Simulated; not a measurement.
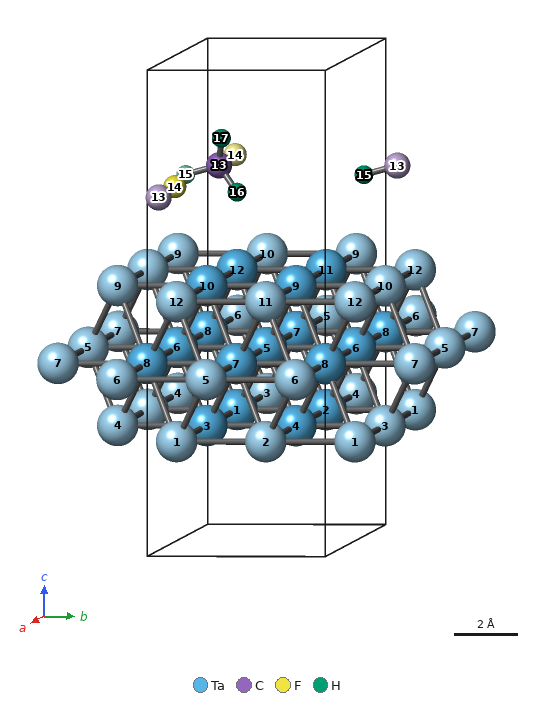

Fig. 1: The structure as given in the input (ball-and-stick view of the cell of the calculation, with the vacuum cut short, seen slightly off an axis; neighbours outside the cell are drawn fainter; atoms are numbered from 1 in the order of the input). An atom can appear more than once, as a periodic image.

Ta$_{12}$H$_{3}$CF: geometry relaxation (part 1 of 4)

Ta$_{12}$H$_{3}$CF (slab, 17 atoms in the cell), computed with DFT PBE+D3(BJ), scalar-relativistic, plane waves, PAW, no spin polarisation.

The structure derives from an entry of the Crystallography Open Database. The input holds or restrains some coordinates. Forces given for the steps count only the free coordinates. It belongs to a series of runs on one base structure; here: 1 CH3F a cell, tilted, over a top Ta site. Figures and captions count atoms from 1; the log counts them from 0 in places.

Log
```
Engine: dft, x86_64-unknown-linux-gnu
Pseudopotentials: kind: paw
Pseudopotential: Ta, paw, valence charge 13, recommended cutoff 420 eV (normal), Ta.paw
Pseudopotential: C, paw, valence charge 4, recommended cutoff 420 eV (normal), C.paw
Pseudopotential: F, paw, valence charge 7, recommended cutoff 420 eV (normal), F.paw
Pseudopotential: H, paw, valence charge 1, recommended cutoff 420 eV (normal), H.paw
Functional definition: PBE
  parameter kappa = 0.804
  parameter beta = 0.06672455060314922
  exchange = pbe_x(kappa = kappa, mu = beta*pi^2/3)
  correlation = pbe_c(beta = beta)
Crystal: 17 atoms, lattice volume = 744.309 Å³
Basis set: ecut = 420 eV, 14533 PW (Γ), exchange–correlation on 80×80×360 points (8 copies of the dense FFT grid, shifted against one another)
Bands: 102, of which v1, the nominal top of the filled ones, is band 85 counted from 1 (84 counted from 0)
Symmetry: 1 space group operations
Space group: P1 (ITA 1), of the structure as read, at distance tolerance 9.1e-5 Å
k-points: 10 of 16 (time reversal used)
Non-local potential: Ta, projectors of the file, l = 0: 3, l = 1: 2, l = 2: 2, l = 3: 1
Non-local potential: C, projectors of the file, l = 0: 2, l = 1: 2, l = 2: 1
Non-local potential: F, projectors of the file, l = 0: 2, l = 1: 2, l = 2: 1
Non-local potential: H, projectors of the file, l = 0: 2, l = 1: 1
PAW form: soft (Blöchl's): semilocal exchange-correlation on the pseudo side does not see the compensation charge
PAW one-centre angular grid: Ta, 590 points (default); XC on 64 Gauss nodes
PAW one-centre angular grid: C, 110 points (default); XC on 64 Gauss nodes
PAW one-centre angular grid: F, 110 points (default); XC on 64 Gauss nodes
PAW one-centre angular grid: H, 110 points (default); XC on 64 Gauss nodes
Initial density: superposition of atomic densities (neutral atoms: chi_scale 0, normalization atom), corrected by the library's trained network
Initial wavefunctions: pseudopotential atomic-orbital guess
Functional: x = pbe(κ = 0.804, μ = 0.2195149727645171), c = pbe(β = 0.06672455060314922)
SCF iter   1: F=—  HF=-120290.316194 eV  |F-HF|=—  |Δ(HF+E_count)|=         —  Δρ=4.04e-3  dr2=3.80e-1  ethr=1.77e-3  p=0.068 e·Å  D=1.66e-2 V/Å  ΔV_dip=-0.40 eV  dr2_dipole=4.76e-2  V_vac-E_F(+/−)=4.40/4.80 eV  ⟨swp⟩=8.9  Hψ=4501  notcnv=0
efield: sawtooth ramp at fractional position 0.9887 (placed from the atoms, in the widest stretch of the axis that holds none; the zero of the levels goes with the place), width 0.0400; the density the first Hamiltonian is built on has a dipole p = 0.068 e·Å; the dipole correction subtracts the counter field D = 1.66e-2 V/Å, which shifts the + side's vacuum level by -0.40 eV against the − side's; the planar-averaged density in the ramp window peaks in size at 3.8e-5 e/Å³
preconditioner: auto → LDOS  [metal: Δε(μ)=0.034 eV  Ē_g=4.580 eV  σ=0.100 eV  W_gap=0.19  n_scr=108 (ndim 8)  ℏωp=11.5 eV  f_vac=0.580  D(μ)=15.65/eV (n_scr^D=94)  β→1.0]
SCF iter   2: F=—  HF=-120290.298816 eV  |F-HF|=—  |Δ(HF+E_count)|=   1.74e-2  Δρ=3.63e-3  dr2=7.74e-2  ethr=2.24e-4  p=0.106 e·Å  D=2.58e-2 V/Å  ΔV_dip=-0.63 eV  dr2_dipole=2.84e-3  V_vac-E_F(+/−)=4.10/4.73 eV  ⟨swp⟩=3.0  Hψ=1642  notcnv=0  defer=30
SCF iter   3: F=—  HF=-120290.290700 eV  |F-HF|=—  |Δ(HF+E_count)|=   8.12e-3  Δρ=2.41e-3  dr2=2.80e-2  ethr=4.55e-5  p=0.097 e·Å  D=2.37e-2 V/Å  ΔV_dip=-0.58 eV  dr2_dipole=2.26e-5  V_vac-E_F(+/−)=4.18/4.76 eV  ⟨swp⟩=3.0  Hψ=1412  notcnv=0  defer=30
SCF iter   4: F=—  HF=-120290.283629 eV  |F-HF|=—  |Δ(HF+E_count)|=   7.07e-3  Δρ=4.16e-4  dr2=1.37e-3  ethr=1.65e-5  p=0.100 e·Å  D=2.43e-2 V/Å  ΔV_dip=-0.59 eV  dr2_dipole=1.67e-6  V_vac-E_F(+/−)=4.17/4.76 eV  ⟨swp⟩=3.0  Hψ=1446  notcnv=0  defer=22
SCF iter   5: F=—  HF=-120290.283693 eV  |F-HF|=—  |Δ(HF+E_count)|=   6.40e-5  Δρ=1.61e-4  dr2=1.75e-4  ethr=8.06e-7  p=0.103 e·Å  D=2.49e-2 V/Å  ΔV_dip=-0.61 eV  dr2_dipole=2.41e-7  V_vac-E_F(+/−)=4.16/4.77 eV  ⟨swp⟩=2.3  Hψ=1345  notcnv=0  defer=22
SCF iter   6: F=-120290.283708 eV  HF=-120290.283703 eV  |F-HF|=5.34e-6  |Δ(HF+E_count)|=   9.92e-6  Δρ=3.36e-5  dr2=7.24e-6  ethr=2.35e-8  p=0.102 e·Å  D=2.49e-2 V/Å  ΔV_dip=-0.61 eV  dr2_dipole=8.96e-7  V_vac-E_F(+/−)=4.16/4.77 eV  ⟨swp⟩=33.9  Hψ=11589  notcnv=0
SCF 1 converged in 6 iterations: F = -120290.283708 eV  dr2 = 7.24e-6
  greatest PAW one-centre occupation: 1.000 electrons in one spin orbital (limit 2), on the Ta atom at site 10 (counted from 0), in its partial waves of l = 0
relax step   1: F+E_penalty+E_count = -120290.28370845 eV  Δ(F+E_penalty+E_count) = +0.000e0 eV  max|allowed force component| = 5.578e-1 eV/Å  Δτ_max = 0.0000 Å  (6 SCF iters, dr2 threshold 4.00e-5 eV, accepted)
Initial density: handed on by an earlier stage of this run
Initial wavefunctions: those handed on with the density
iter 1 solved again at ethr=7.68e-4 eV; its pass at ethr=3.10e-3 eV (dr2=1.31e0 eV) is discarded
SCF iter   1: F=—  HF=-120290.366030 eV  |F-HF|=—  |Δ(HF+E_count)|=         —  Δρ=1.06e-2  dr2=1.31e0  ethr=7.68e-4  p=0.102 e·Å  D=2.49e-2 V/Å  ΔV_dip=-0.61 eV  dr2_dipole=1.84e-1  V_vac-E_F(+/−)=4.17/4.77 eV  ⟨swp⟩=1.0  Hψ=3745  notcnv=0  defer=25
efield: sawtooth ramp at fractional position 0.9887 (handed on by an earlier solve), width 0.0400; the density the first Hamiltonian is built on has a dipole p = 0.102 e·Å; the dipole correction subtracts the counter field D = 2.49e-2 V/Å, which shifts the + side's vacuum level by -0.61 eV against the − side's; the planar-averaged density in the ramp window peaks in size at 3.7e-6 e/Å³
preconditioner: auto → LDOS  [metal: Δε(μ)=0.029 eV  Ē_g=4.584 eV  σ=0.100 eV  W_gap=0.16  n_scr=108 (ndim 8)  ℏωp=11.5 eV  f_vac=0.578  D(μ)=16.07/eV (n_scr^D=94)  β→1.0]
SCF iter   2: F=—  HF=-120290.323023 eV  |F-HF|=—  |Δ(HF+E_count)|=   4.30e-2  Δρ=2.61e-3  dr2=1.18e-1  ethr=7.68e-4  p=0.045 e·Å  D=1.08e-2 V/Å  ΔV_dip=-0.26 eV  dr2_dipole=6.07e-4  V_vac-E_F(+/−)=4.51/4.77 eV  ⟨swp⟩=2.3  Hψ=1432  notcnv=0  defer=25
SCF iter   3: F=—  HF=-120290.299496 eV  |F-HF|=—  |Δ(HF+E_count)|=   2.35e-2  Δρ=1.10e-3  dr2=3.13e-2  ethr=6.91e-5  p=0.086 e·Å  D=2.10e-2 V/Å  ΔV_dip=-0.51 eV  dr2_dipole=1.98e-3  V_vac-E_F(+/−)=4.27/4.78 eV  ⟨swp⟩=2.3  Hψ=1571  notcnv=0  defer=39
SCF iter   4: F=—  HF=-120290.295741 eV  |F-HF|=—  |Δ(HF+E_count)|=   3.75e-3  Δρ=3.65e-4  dr2=2.97e-3  ethr=1.84e-5  p=0.083 e·Å  D=2.01e-2 V/Å  ΔV_dip=-0.49 eV  dr2_dipole=1.63e-4  V_vac-E_F(+/−)=4.29/4.78 eV  ⟨swp⟩=2.0  Hψ=1352  notcnv=0  defer=39
SCF iter   5: F=—  HF=-120290.295451 eV  |F-HF|=—  |Δ(HF+E_count)|=   2.90e-4  Δρ=1.83e-4  dr2=3.38e-4  ethr=1.75e-6  p=0.078 e·Å  D=1.89e-2 V/Å  ΔV_dip=-0.46 eV  dr2_dipole=1.17e-5  V_vac-E_F(+/−)=4.32/4.78 eV  ⟨swp⟩=3.0  Hψ=1438  notcnv=0  defer=39
SCF iter   6: F=—  HF=-120290.295432 eV  |F-HF|=—  |Δ(HF+E_count)|=   1.89e-5  Δρ=6.47e-5  dr2=3.83e-5  ethr=1.99e-7  p=0.076 e·Å  D=1.86e-2 V/Å  ΔV_dip=-0.45 eV  dr2_dipole=3.38e-7  V_vac-E_F(+/−)=4.32/4.78 eV  ⟨swp⟩=3.0  Hψ=1278  notcnv=0  defer=39
SCF iter   7: F=-120290.295436 eV  HF=-120290.295434 eV  |F-HF|=1.38e-6  |Δ(HF+E_count)|=   2.31e-6  Δρ=1.43e-5  dr2=1.69e-6  ethr=1.14e-8  p=0.076 e·Å  D=1.84e-2 V/Å  ΔV_dip=-0.45 eV  dr2_dipole=5.06e-8  V_vac-E_F(+/−)=4.33/4.78 eV  ⟨swp⟩=29.1  Hψ=11913  notcnv=0
SCF 2 converged in 7 iterations: F = -120290.295436 eV  dr2 = 1.69e-6
relax step   2: F+E_penalty+E_count = -120290.29543559 eV  Δ(F+E_penalty+E_count) = -1.173e-2 eV  max|allowed force component| = 4.734e-1 eV/Å  Δτ_max = 0.1947 Å  (7 SCF iters, dr2 threshold 1.94e-5 eV, accepted)
[... from here on the SCF iterations and repeated set-up lines of each step are left out, up to the last step ...]
SCF 3 converged in 6 iterations: F = -120290.329689 eV  dr2 = 9.10e-6
relax step   3: F+E_penalty+E_count = -120290.32968904 eV  Δ(F+E_penalty+E_count) = -3.425e-2 eV  max|allowed force component| = 3.851e-1 eV/Å  Δτ_max = 0.1551 Å  (6 SCF iters, dr2 threshold 1.40e-5 eV, accepted)
SCF 4 converged in 5 iterations: F = -120290.333937 eV  dr2 = 3.25e-6
relax step   4: F+E_penalty+E_count = -120290.33393699 eV  Δ(F+E_penalty+E_count) = -4.248e-3 eV  max|allowed force component| = 2.431e-1 eV/Å  Δτ_max = 0.0653 Å  (5 SCF iters, dr2 threshold 9.81e-5 eV, accepted)
SCF 5 converged in 6 iterations: F = -120290.338806 eV  dr2 = 2.58e-6
relax step   5: F+E_penalty+E_count = -120290.33880584 eV  Δ(F+E_penalty+E_count) = -4.869e-3 eV  max|allowed force component| = 2.461e-1 eV/Å  Δτ_max = 0.1951 Å  (6 SCF iters, dr2 threshold 2.35e-5 eV, accepted)
SCF 6 converged in 5 iterations: F = -120290.342571 eV  dr2 = 1.31e-5
relax step   6: F+E_penalty+E_count = -120290.34257066 eV  Δ(F+E_penalty+E_count) = -3.765e-3 eV  max|allowed force component| = 9.105e-2 eV/Å  Δτ_max = 0.0849 Å  (5 SCF iters, dr2 threshold 2.41e-5 eV, accepted)
SCF 7 converged in 8 iterations: F = -120290.347722 eV  dr2 = 6.45e-8
relax step   7: F+E_penalty+E_count = -120290.34772192 eV  Δ(F+E_penalty+E_count) = -5.151e-3 eV  max|allowed force component| = 4.810e-2 eV/Å  Δτ_max = 0.1888 Å  (8 SCF iters, accepted)
SCF 8 converged in 8 iterations: F = -120290.353820 eV  dr2 = 3.64e-8
relax step   8: F+E_penalty+E_count = -120290.35382048 eV  Δ(F+E_penalty+E_count) = -6.099e-3 eV  max|allowed force component| = 6.319e-2 eV/Å  Δτ_max = 0.1959 Å  (8 SCF iters, accepted)
SCF 9 converged in 8 iterations: F = -120290.361274 eV  dr2 = 5.62e-8
relax step   9: F+E_penalty+E_count = -120290.36127369 eV  Δ(F+E_penalty+E_count) = -7.453e-3 eV  max|allowed force component| = 7.924e-2 eV/Å  Δτ_max = 0.1951 Å  (8 SCF iters, accepted)
SCF 10 converged in 7 iterations: F = -120290.362725 eV  dr2 = 7.24e-7
relax step  10: F+E_penalty+E_count = -120290.36272545 eV  Δ(F+E_penalty+E_count) = -1.452e-3 eV  max|allowed force component| = 2.430e-1 eV/Å  Δτ_max = 0.1950 Å  (7 SCF iters, dr2 threshold 6.28e-6 eV, accepted)
SCF 11 converged in 6 iterations: F = -120290.378701 eV  dr2 = 7.86e-6
relax step  11: F+E_penalty+E_count = -120290.37870080 eV  Δ(F+E_penalty+E_count) = -1.598e-2 eV  max|allowed force component| = 1.421e-1 eV/Å  Δτ_max = 0.1918 Å  (6 SCF iters, dr2 threshold 5.91e-5 eV, accepted)
SCF 12 converged in 7 iterations: F = -120290.388553 eV  dr2 = 5.41e-7
relax step  12: F+E_penalty+E_count = -120290.38855250 eV  Δ(F+E_penalty+E_count) = -9.852e-3 eV  max|allowed force component| = 1.711e-1 eV/Å  Δτ_max = 0.1952 Å  (7 SCF iters, dr2 threshold 6.91e-6 eV, accepted)
SCF 13 converged in 6 iterations: F = -120290.398879 eV  dr2 = 7.20e-6
relax step  13: F+E_penalty+E_count = -120290.39887852 eV  Δ(F+E_penalty+E_count) = -1.033e-2 eV  max|allowed force component| = 1.969e-1 eV/Å  Δτ_max = 0.1943 Å  (6 SCF iters, dr2 threshold 1.00e-5 eV, accepted)
SCF 14 converged in 6 iterations: F = -120290.405584 eV  dr2 = 8.09e-6
relax step  14: F+E_penalty+E_count = -120290.40558389 eV  Δ(F+E_penalty+E_count) = -6.705e-3 eV  max|allowed force component| = 2.028e-1 eV/Å  Δτ_max = 0.1948 Å  (6 SCF iters, dr2 threshold 3.88e-5 eV, accepted)
SCF 15 converged in 5 iterations: F = -120290.408024 eV  dr2 = 1.16e-5
relax step  15: F+E_penalty+E_count = -120290.40802396 eV  Δ(F+E_penalty+E_count) = -2.440e-3 eV  max|allowed force component| = 1.599e-1 eV/Å  Δτ_max = 0.1108 Å  (5 SCF iters, dr2 threshold 4.11e-5 eV, accepted)
SCF 16 converged in 5 iterations: F = -120290.409613 eV  dr2 = 1.07e-5
relax step  16: F+E_penalty+E_count = -120290.40961297 eV  Δ(F+E_penalty+E_count) = -1.589e-3 eV  max|allowed force component| = 5.752e-2 eV/Å  Δτ_max = 0.1131 Å  (5 SCF iters, dr2 threshold 1.59e-5 eV, accepted)
SCF 17 converged in 8 iterations: F = -120290.409675 eV  dr2 = 1.07e-8
relax step  17: F+E_penalty+E_count = -120290.40967488 eV  Δ(F+E_penalty+E_count) = -6.191e-5 eV  max|allowed force component| = 7.480e-2 eV/Å  Δτ_max = 0.0955 Å  (8 SCF iters, accepted)
SCF 18 converged in 6 iterations: F = -120290.410795 eV  dr2 = 9.27e-8
relax step  18: F+E_penalty+E_count = -120290.41079501 eV  Δ(F+E_penalty+E_count) = -1.120e-3 eV  max|allowed force component| = 5.760e-2 eV/Å  Δτ_max = 0.0241 Å  (6 SCF iters, accepted)
SCF 19 converged in 5 iterations: F = -120290.411220 eV  dr2 = 5.90e-7
relax step  19: F+E_penalty+E_count = -120290.41121961 eV  Δ(F+E_penalty+E_count) = -4.246e-4 eV  max|allowed force component| = 9.218e-3 eV/Å  Δτ_max = 0.0472 Å  (5 SCF iters, dr2 threshold 1.97e-6 eV, accepted)
SCF 20 converged in 4 iterations: F = -120290.411220 eV  dr2 = 2.27e-9
relax step  20: F+E_penalty+E_count = -120290.41121993 eV  Δ(F+E_penalty+E_count) = -3.209e-7 eV  max|allowed force component| = 9.237e-3 eV/Å  Δτ_max = 0.0000 Å  (4 SCF iters, accepted)
SCF 21 converged in 7 iterations: F = -120290.411687 eV  dr2 = 2.70e-8
relax step  21: F+E_penalty+E_count = -120290.41168727 eV  Δ(F+E_penalty+E_count) = -4.673e-4 eV  max|allowed force component| = 5.587e-2 eV/Å  Δτ_max = 0.1139 Å  (7 SCF iters, accepted)
SCF 22 converged in 5 iterations: F = -120290.412062 eV  dr2 = 1.49e-7
relax step  22: F+E_penalty+E_count = -120290.41206151 eV  Δ(F+E_penalty+E_count) = -3.742e-4 eV  max|allowed force component| = 4.775e-2 eV/Å  Δτ_max = 0.0436 Å  (5 SCF iters, dr2 threshold 3.12e-6 eV, accepted)
SCF 23 converged in 5 iterations: F = -120290.412591 eV  dr2 = 4.03e-7
relax step  23: F+E_penalty+E_count = -120290.41259086 eV  Δ(F+E_penalty+E_count) = -5.294e-4 eV  max|allowed force component| = 2.716e-2 eV/Å  Δτ_max = 0.0692 Å  (5 SCF iters, dr2 threshold 1.67e-6 eV, accepted)
SCF 24 converged in 3 iterations: F = -120290.412591 eV  dr2 = 3.91e-8
relax step  24: F+E_penalty+E_count = -120290.41259095 eV  Δ(F+E_penalty+E_count) = -9.291e-8 eV  max|allowed force component| = 2.669e-2 eV/Å  Δτ_max = 0.0000 Å  (3 SCF iters, accepted)
SCF 25 converged in 7 iterations: F = -120290.412790 eV  dr2 = 1.63e-8
relax step  25: F+E_penalty+E_count = -120290.41279050 eV  Δ(F+E_penalty+E_count) = -1.995e-4 eV  max|allowed force component| = 9.189e-2 eV/Å  Δτ_max = 0.1123 Å  (7 SCF iters, accepted)
SCF 26 converged in 4 iterations: F = -120290.413136 eV  dr2 = 1.09e-6
relax step  26: F+E_penalty+E_count = -120290.41313583 eV  Δ(F+E_penalty+E_count) = -3.453e-4 eV  max|allowed force component| = 3.683e-2 eV/Å  Δτ_max = 0.0098 Å  (4 SCF iters, dr2 threshold 8.15e-6 eV, accepted)
iter 1 solved again at ethr=6.57e-10 eV; its pass at ethr=3.10e-3 eV (dr2=1.12e-6 eV) is discarded
SCF iter   1: F=—  HF=-120290.413198 eV  |F-HF|=—  |Δ(HF+E_count)|=         —  Δρ=1.32e-5  dr2=1.12e-6  ethr=6.57e-10  p=0.300 e·Å  D=7.30e-2 V/Å  ΔV_dip=-1.78 eV  dr2_dipole=1.50e-8  V_vac-E_F(+/−)=2.98/4.76 eV  ⟨swp⟩=1.0  Hψ=2440  notcnv=0
efield: sawtooth ramp at fractional position 0.9887 (handed on by an earlier solve), width 0.0400; the density the first Hamiltonian is built on has a dipole p = 0.300 e·Å; the dipole correction subtracts the counter field D = 7.30e-2 V/Å, which shifts the + side's vacuum level by -1.78 eV against the − side's; the planar-averaged density in the ramp window peaks in size at 3.1e-6 e/Å³
preconditioner: auto → LDOS  [metal: Δε(μ)=0.022 eV  Ē_g=4.694 eV  σ=0.100 eV  W_gap=0.12  n_scr=108 (ndim 8)  ℏωp=11.5 eV  f_vac=0.580  D(μ)=16.68/eV (n_scr^D=98)  β→1.0]
SCF iter   2: F=—  HF=-120290.413136 eV  |F-HF|=—  |Δ(HF+E_count)|=   6.17e-5  Δρ=1.21e-5  dr2=9.53e-7  ethr=6.56e-10  p=0.300 e·Å  D=7.30e-2 V/Å  ΔV_dip=-1.78 eV  dr2_dipole=7.87e-9  V_vac-E_F(+/−)=2.98/4.76 eV  ⟨swp⟩=3.0  Hψ=1762  notcnv=0
SCF iter   3: F=-120290.413136 eV  HF=-120290.413136 eV  |F-HF|=2.29e-8  |Δ(HF+E_count)|=   1.56e-7  Δρ=1.97e-6  dr2=3.07e-8  ethr=5.88e-11  p=0.300 e·Å  D=7.30e-2 V/Å  ΔV_dip=-1.78 eV  dr2_dipole=9.44e-10  V_vac-E_F(+/−)=2.98/4.76 eV  ⟨swp⟩=12.1  Hψ=8127  notcnv=0
SCF 27 converged in 3 iterations: F = -120290.413136 eV  dr2 = 3.07e-8
relax step  27: F+E_penalty+E_count = -120290.41313633 eV  Δ(F+E_penalty+E_count) = -5.054e-7 eV  max|allowed force component| = 3.651e-2 eV/Å  Δτ_max = 0.0000 Å  (3 SCF iters, accepted)
```

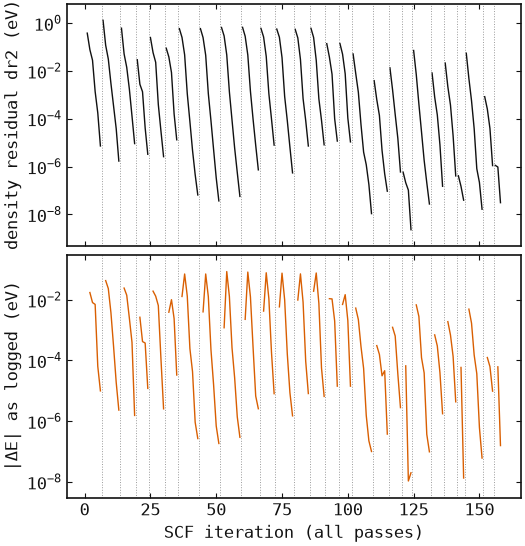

Fig. 2: Convergence of the self-consistent field: density residual dr2 and size of the energy change against the SCF iteration. The dotted lines part the SCF passes of the relaxation: geometry steps, rejected trials and re-solves on a re-selected basis. The 27 passes take 3 to 8 iterations each, 158 in all.

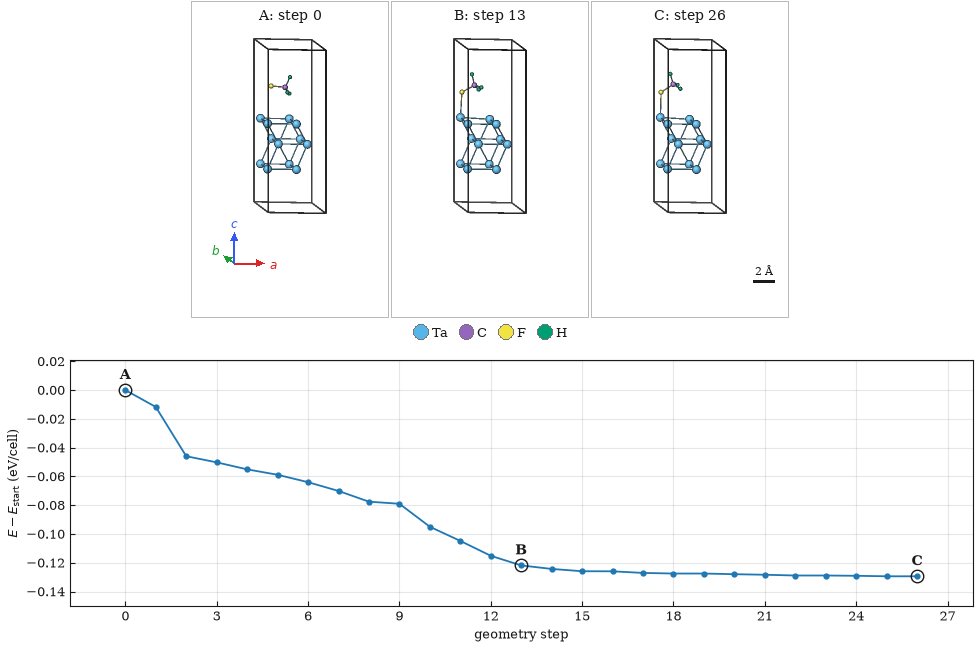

Fig. 3: Frames of the restrained relaxation (ball-and-stick view of the cell of the calculation, with the vacuum cut short (origin shifted), seen slightly off an axis) above the curves, on which the letters mark them (the first geometry is step 0 here and step 1 in the log).

Time and hardware: the PBE+D3(BJ) relaxation behind this (17 atoms in its input) took 5.2 min (wall time) on 4 threads of Intel Xeon 6975P-C (Granite Rapids), with a peak memory of 2 GiB. Launch command: `dft run input.yaml --threads 4 --pin off --max-ram 10240MiB --backend cpu --events-out ev --progress --plain --runs-dir out`. The host was shared, and the program was a development build.
